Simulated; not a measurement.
## Run report: Al₃Ru₂, single-point calculation

- system: Al₃Ru₂ (I4/mmm, 5 atoms in the cell)
- method: DFT LDA, scalar-relativistic, plane waves, PAW, no spin polarisation

The structure derives from a Materials Project entry. It belongs to a series of runs on one base structure; here: states by energy: transport at constant relaxation time.

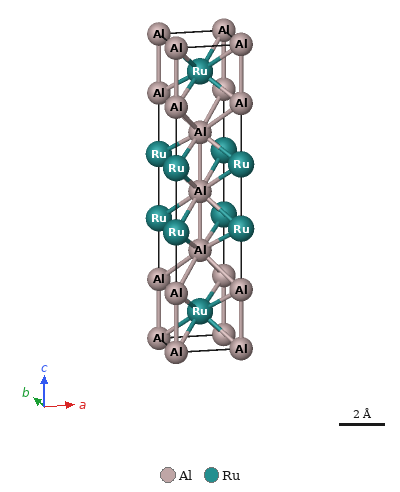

The structure as given in the input (ball-and-stick view of the cell 2 times as large as that of the calculation, set on its symmetry axes, seen slightly off an axis). An atom can appear more than once, as a periodic image.

**Input**
```yaml
crystal:
  lattice:
    - [-1.5247516902, 1.5247516902, 7.0785687798]
    - [1.5247516902, -1.5247516902, 7.0785687798]
    - [1.5247516902, 1.5247516902, -7.0785687798]
  atoms:
    - { symbol: Al, position: [0.0, 0.0, 0.0] }
    - { symbol: Al, position: [0.806207367, 0.806207367, 0.0] }
    - { symbol: Al, position: [0.193792633, 0.193792633, 0.0] }
    - { symbol: Ru, position: [0.6055451019, 0.6055451019, 0.0] }
    - { symbol: Ru, position: [0.3944548981, 0.3944548981, 0.0] }
basis:
  ecutwfc: 420
kpoints:
  mp_grid: { grid: [16, 16, 16] }
hamiltonian:
  xc: lda
scf:
  occupations: { method: fermi_dirac, width: 0.15 }
output:
  eigenvalues: true
  states_by_energy: {}
checkpoint:
  read: start.run
  write: ck
  compress: false
  write_wavefunctions: false
  write_every: 100000
```

Run as:
```bash
dft run input.yaml --threads 2 --pin off --max-ram 6144MiB --backend cpu --events-out ev --progress --plain --runs-dir out
```

**The program's output**
```
basis.fft_grid_basis auto: the FFT boxes are laid along the combinations [[1, 0, 1], [0, 1, 1], [0, 0, 1]] of the cell's own vectors, 3.050, 3.050 and 7.400 Å long. The dense box has 24×24×50 points. Along the cell's own vectors, as sized, it would have 50×50×50, 4.34 times as many. Of the 16 symmetry operations that the crystal satisfies within crystal.symmetry.tolerance (time reversal apart; of a slab, those that keep its plane) the dense box along the cell's own vectors carries 16, and the one as laid loses 12 of those. basis.fft_grid_basis: typed keeps the cell's own vectors: state it where this run's energies or levels are differenced outside the engine with another run's, or held beside a run that keeps those vectors.
Engine: dft, x86_64-unknown-linux-gnu
Pseudopotentials: kind: paw
Pseudopotential: Al, paw, valence charge 3, recommended cutoff 420 eV (normal), Al.paw
Pseudopotential: Ru, paw, valence charge 16, recommended cutoff 420 eV (normal), Ru.paw
Functional definition: SPW92
  exchange = slater_x
  correlation = pw_c
Crystal: 5 atoms, lattice volume = 65.827 Å³
Basis set: ecut = 420 eV, 1267 PW (Γ), FFT grids on a1+a3, a2+a3, a3
Bands: 26, of which v1, the nominal top of the filled ones, is band 21 counted from 1 (20 counted from 0)
Symmetry: 16 space group operations
Space group: I4/mmm (ITA 139), of the structure as read, at distance tolerance 4.0e-5 Å
k-points: 349 of 4096
Non-local potential: Al, projectors of the file, l = 0: 2, l = 1: 2, l = 2: 1
Non-local potential: Ru, projectors of the file, l = 0: 3, l = 1: 2, l = 2: 2, l = 3: 1
PAW form: soft (Blöchl's): semilocal exchange-correlation on the pseudo side does not see the compensation charge
PAW frozen core: Al, regenerated for the run's functional, and the local potential with it (the file was generated under x = pbe(κ = 0.804, μ = 0.2195149727645171), c = pbe(β = 0.06672455060314922))
PAW frozen core: Ru, regenerated for the run's functional, and the local potential with it (the file was generated under x = pbe(κ = 0.804, μ = 0.2195149727645171), c = pbe(β = 0.06672455060314922))
PAW one-centre angular grid: Al, 110 points (default); XC on 64 Gauss nodes
PAW one-centre angular grid: Ru, 590 points (default); XC on 64 Gauss nodes
Initial density: read from a saved state, or passed on in memory by an earlier SCF of this step, an earlier step, the calling program or the single point that the run made first
Initial wavefunctions: pseudopotential atomic-orbital guess
Functional: x = slater, c = lda
iter 1 solved again at ethr=1.03e-7 eV; its pass at ethr=3.10e-3 eV (dr2=4.24e-5 eV) is discarded
SCF iter   1: F=—  HF=-13058.731037 eV  |F-HF|=—  |Δ(HF+E_count)|=         —  Δρ=2.86e-7  dr2=1.61e-11  ethr=1.03e-7  ⟨swp⟩=3.0  Hψ=64008  notcnv=0
eigensolver tolerance schedule: the retry pair's looser diagonalisation over-reported the residual by 2641200.84 of it (diagonalisation noise at an unbounded share of the residual, at the tolerance the schedule requests for it); recorded, not acted on — ethr = c·dr2/N_el stays at c = 1.0e-1
preconditioner: auto → Kerker (q_TF=auto, 2.521 Å⁻¹)  [metal: Δε(μ)=0.015 eV  Ē_g=6.778 eV  σ=0.150 eV  W_gap=0.02  n_scr=20 (ndim 8)  ℏωp=22.9 eV  f_vac=0.000  D(μ)=1.43/eV (n_scr^D=4)]
iter 2 did not close the SCF: its close was put off for the readings that it lacked (scf_convergence_deferred on its scf_iter line)
SCF iter   2: F=-13058.731037 eV  HF=-13058.731037 eV  |F-HF|=0.00e0  |Δ(HF+E_count)|=   1.89e-8  Δρ=1.34e-7  dr2=3.25e-12  ethr=1.00e-12  ⟨swp⟩=3.2  Hψ=23104  notcnv=0
iter 3 did not close the SCF: its close was put off for the readings that it lacked (scf_convergence_deferred on its scf_iter line)
SCF iter   3: F=-13058.731037 eV  HF=-13058.731037 eV  |F-HF|=3.64e-12  |Δ(HF+E_count)|=  1.82e-12  Δρ=9.02e-8  dr2=1.49e-12  ethr=1.00e-12  ⟨swp⟩=1.0  Hψ=9074  notcnv=0
iter 4 did not close the SCF: its close was put off for the readings that it lacked (scf_convergence_deferred on its scf_iter line)
SCF iter   4: F=-13058.731037 eV  HF=-13058.731037 eV  |F-HF|=3.64e-12  |Δ(HF+E_count)|=  3.64e-12  Δρ=4.29e-8  dr2=3.45e-13  ethr=1.00e-12  ⟨swp⟩=1.0  Hψ=9074  notcnv=0
iter 5 did not close the SCF: its close was put off for the readings that it lacked (scf_convergence_deferred on its scf_iter line)
SCF iter   5: F=-13058.731037 eV  HF=-13058.731037 eV  |F-HF|=3.64e-12  |Δ(HF+E_count)|=  3.64e-12  Δρ=2.93e-8  dr2=1.64e-13  ethr=1.00e-12  ⟨swp⟩=1.0  Hψ=9074  notcnv=0
SCF iter   6: F=-13058.731037 eV  HF=-13058.731037 eV  |F-HF|=1.82e-12  |Δ(HF+E_count)|=  3.64e-12  Δρ=1.13e-8  dr2=2.50e-14  ethr=1.00e-12  ⟨swp⟩=1.1  Hψ=20341  notcnv=0
SCF 1 converged in 6 iterations: F = -13058.731037 eV  dr2 = 2.50e-14
  greatest PAW one-centre occupation: 1.000 electrons in one spin orbital (limit 2), on the Ru atom at site 4 (counted from 0), in its partial waves of l = 0
NSCF: frozen V_eff on 8 k-points
SCF converged after 6 iterations
Free energy (F): -13058.731037 eV
Harris-Foulkes:  -13058.731037 eV  (|F-HF|=1.82e-12)
Internal energy: -13058.617035 eV  (E = F + TS)
E sigma→0 (E₀):  -13058.674036 eV
Entropy (-TS):   -0.114002 eV (-22.800 meV/atom)
Fermi energy:    15.021711 eV
--- Per-component energies (eV) ---
  E_band       = -256.985934
  E_kinetic    = 1115.620984
  E_local      = -4054.061161  (includes V_loc(G=0)·N_el)
  E_nonlocal   = 732.299123
  E_hartree    = 1494.117417
  E_xc         = -503.580994
  E_vxc        = -574.067317  (∫ρ·V_xc dr)
  E_paw        = -8015.296001  (= ΣΔE_a)
  E_vpaw       = -465.011938  (= ΣTr[D̂ρ^β])
  E_aug_tail   = -0.000456  (compensation charges beyond the density's cutoff)
  E_ewald      = -3829.026467
  E_core_change = 1.310520  (= ΣΔE_core)
  E_smearing   = -0.114002  (= −TS)
  E_closure    = 0.000000  (closes the sum)
  Σ components = -13058.731037   (vs F -13058.731037, Δ=0.00e0)
--- Band table (eV; the first three rows and the last of 349) ---
  k-point 0: bands = ["-56.7798", "-56.7718", "-26.9125", "-26.8393", "-26.8393", "-26.8303", "-26.8303", "-26.8051", "4.4994", "7.4938", "7.6740", "11.1443", "11.3587", "11.6354", "13.4242", "13.5407", "13.5407", "14.0961", "14.0961", "14.7370", "14.8844", "18.4499", "19.6896", "20.4992", "20.4992", "21.0499"]
  k-point 1: bands = ["-56.7788", "-56.7708", "-26.9109", "-26.8458", "-26.8452", "-26.8365", "-26.8361", "-26.8039", "4.6354", "7.5743", "7.8234", "11.1977", "11.4119", "11.6775", "13.3787", "13.4144", "13.5872", "13.9801", "14.0424", "14.5465", "14.7188", "18.6243", "19.6559", "19.7653", "20.1346", "20.8144"]
  k-point 2: bands = ["-56.7762", "-56.7682", "-26.9064", "-26.8639", "-26.8621", "-26.8541", "-26.8527", "-26.8003", "5.0358", "7.8081", "8.2532", "11.3503", "11.5659", "11.7801", "13.0845", "13.2598", "13.6979", "13.7090", "13.8838", "14.0321", "14.2785", "18.7757", "18.8983", "19.7271", "19.9597", "20.2805"]
  k-point 348: bands = ["-56.7797", "-56.7718", "-26.9106", "-26.8394", "-26.8394", "-26.8302", "-26.8302", "-26.8070", "4.9878", "5.7768", "9.5634", "10.8222", "11.2662", "11.7466", "12.9709", "13.3213", "13.3213", "14.4402", "14.4402", "14.7536", "14.8669", "17.4335", "19.3744", "19.3744", "20.7359", "22.1053"]
```

**Summary**

| quantity | value |
| --- | --- |
| outcome | converged |
| space group (tolerance 0.01 Å) | I4/mmm (139) |
| electrons treated | 41 |
| free energy | −13058.7310 eV |
| Fermi energy | 15.022 eV |
| gap on the k-point mesh | none (metallic) |
| hardware | 2 threads of Oxide Virtual Turin-like (Zen 5), 32 GiB of memory available, shared host |
| wall time | 12 min (CPU time 21 min) |
| peak memory | 1.6 GiB |

**Remarks**

Results for this metal are sensitive to the k-point mesh.
